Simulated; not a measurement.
# GaSe: electron bands

A single layer of GaSe with a hexagonal cell, 4.7 Å from its lowest to its highest nuclei, a = 3.703 Å in the plane. The plot shows bands calculated with the LDA functional and spin–orbit coupling (a plane-wave cutoff of 420 eV and 12 × 12 × 1 k-points). Dots are the computed points. Zero is the top of the valence band.

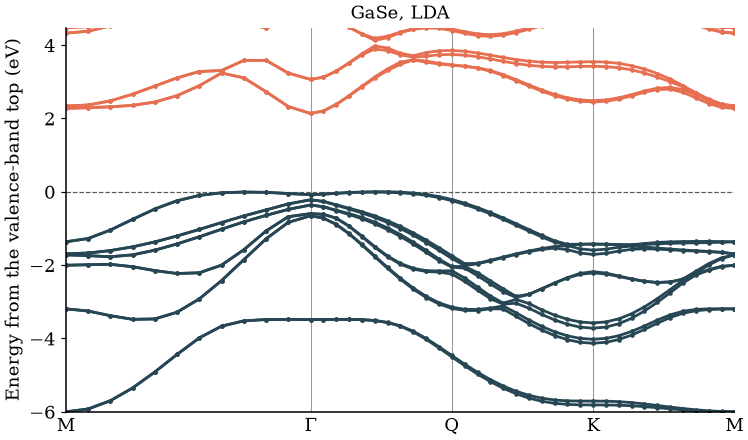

Along this path the valence-band top lies between Γ and Q (about 45 % of the way from Γ) and the conduction-band bottom at Γ. That makes an indirect gap of 2.13 eV. Vertical transitions start at 2.22 eV, at Γ. Another maximum, between Γ and M (about 27 % of the way from Γ), lies only 8 meV lower. Gaps from LDA tend to fall short of measured ones, often by a third or more.

| point | highest filled (eV) | lowest empty (eV) | difference (eV) |
| --- | --- | --- | --- |
| M | −1.37 | 2.27 | 3.64 |
| Γ | −0.08 | 2.13 | 2.22 |
| Q | −0.21 | 3.45 | 3.66 |
| K | −1.43 | 2.45 | 3.87 |

Cost of the run (SCF and bands, LDA, spin-orbit, GaSe, 4 atoms, k-mesh 12×12×1, cutoff 420 eV): 2.4 min of wall time on 4 threads of Intel Xeon at 2.50GHz (Skylake/Cascade Lake), shared host.
